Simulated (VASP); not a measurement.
# Density of states of GdAl₂ by spin

GdAl₂ in the cubic space group Fd3̄m; a = 7.876 Å. An r²SCAN+U+rVV10 calculation with U = 5 eV on Gd f in VASP (6 × 6 × 6 k-points). The cell was relaxed with r²SCAN+U+rVV10. Zero is the Fermi level. The minority spin is drawn to the left.

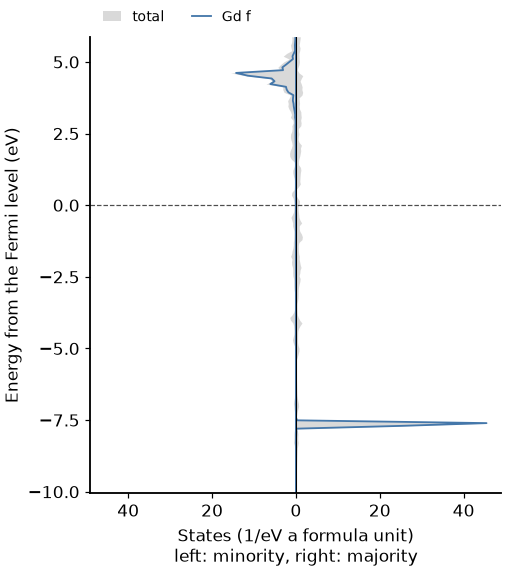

The majority spin holds 7.60 more electrons a formula unit than the minority spin, so the spin moment is 7.60 μB. At the Fermi level the majority spin has 0.65 and the minority spin 0.44 states per eV and formula unit, 1.5 times as many in the majority spin. Of the few simple magnetic orders tried, parallel moments have the lowest energy. The curves by orbital count only what lies inside spheres round the atoms. Whether GdAl₂ takes this structure at room conditions isn't tested here.

The run (VASP, SCF and DOS, r2SCAN+U+rVV10, spin-polarised, GdAl2, 6 atoms, k-mesh 6×6×6, cutoff 450 eV) took 2.2 min on 8 MPI ranks of Intel Xeon 6975P-C (Granite Rapids), shared host.
